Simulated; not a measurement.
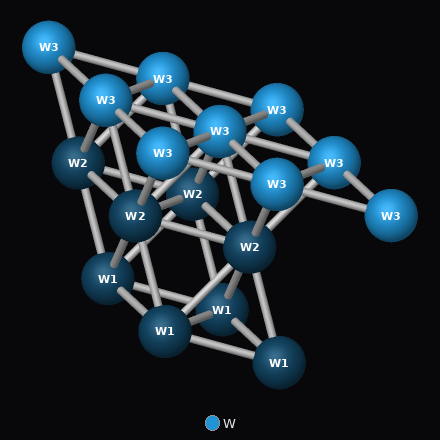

The system is N on a W(111) slab cut from the Fm-3m phase, its upper half relaxed before the scan (3 atoms of substrate and one adsorbate in a 1 × 1 cell); the picture shows it without the atoms that are moved over the map. 
- N is moved over the surface cell; relaxed at each place: the height of the adsorbate's atoms; substrate rigid; the origin of the map has the adsorbate above W3.
- Places are given modulo a cell vector. The map is drawn in real space over the plane of the surface.
- The scan uses a 6 × 6 grid; 10 points were computed and 26 follow by symmetry.
- All energies are given in eV relative to the lowest grid point.
- With one adsorbate in each 1 × 1 cell, its nearest image is 2.9 Å away, so neighbouring adsorbates interact.
- All numbers below come from an electronic-structure code, DFT PBE, scalar-relativistic, plane waves, PAW. Settings: cutoff 420 eV, k-mesh 9×9×1, gaussian smearing 0.1 eV, no spin polarisation.

Range: position of N4 along the first surface vector from 0.000 to 0.833; position of N4 along the second surface vector from 0.000 to 0.833.

**Predict the map.**

The lowest grid point is at a threefold hollow over a third-layer W atom, (4/6, 2/6) of the cell vectors. There is a further well near a threefold hollow over a second-layer W atom, (2/6, 4/6) of the cell vectors (0.09 eV above the lowest at that grid point). The highest grid point, the top site over a surface W atom, (0/6, 0/6) of the cell vectors, lies 2.75 eV above the lowest. On the interpolated surface the easiest way out of the lowest well to the well at a threefold hollow over a second-layer W atom, (2/6, 4/6) of the cell vectors passes a barrier of about 0.78 eV. At the lowest point the adsorbate has 3 W at 1.96 Å as nearest neighbours, at the highest 1 W at 1.72 Å. Its relaxed height above the top atom is 1.06 Å at the lowest and 1.72 Å at the highest point.

```csv
"second ↓, first →",0/6,1/6,2/6,3/6,4/6,5/6
5/6,2.45,1.98,0.83,0.83,1.98,2.45
4/6,1.77,0.83,0.09,0.83,1.77,1.92
3/6,0.77,0.83,0.83,0.77,0.75,0.75
2/6,1.77,1.98,1.77,0.75,0.00,0.75
1/6,2.45,2.45,1.92,0.75,0.75,1.92
0/6,2.75,2.45,1.77,0.77,1.77,2.45
```

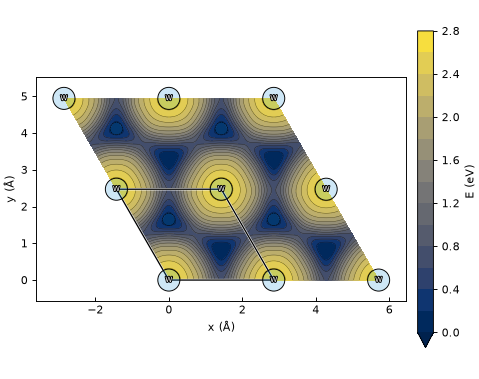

The picture shows filled contours, labelled circles for the atoms of the top layer and small ones for the second layer, the outline of one cell of the 2 × 2 shown. Between grid points the surface is interpolated.

Time for the 10 points that were run: 8.5 min on 1 thread of Intel(R) Xeon(R) Platinum 8259CL CPU @ 2.50GHz (Skylake/Cascade Lake) (shared host).
